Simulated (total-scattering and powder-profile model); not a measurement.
# Pair distribution function of Li

Lithium (space group Im3̄m, No. 229); a = 3.509 Å. Total scattering of X-rays by this structure would give the G(r) below, computed and cut at Q = 24 Å⁻¹.

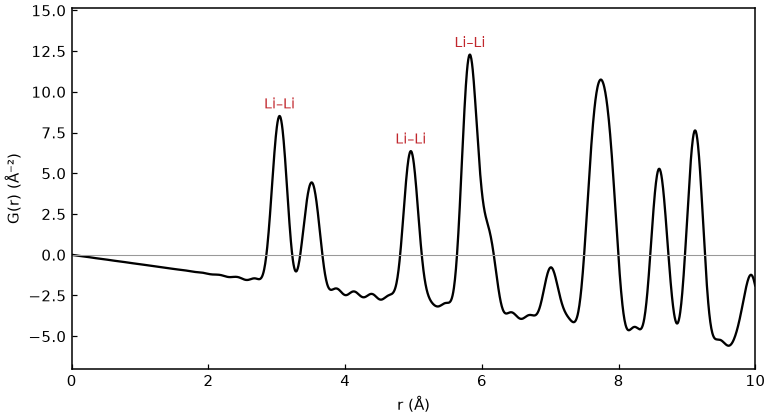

Li–Li pairs make the first peak, at 3.04 Å. In the structure Li has eight Li neighbours at 3.04 Å. Next come Li–Li pairs at 3.51 Å. Below the first distance there are no pairs, so G(r) falls along −4πρ₀r, here with ρ₀ = 0.046 atoms/Å³; the ripples on that line and between the peaks come from the cut at Q = 24 Å⁻¹.
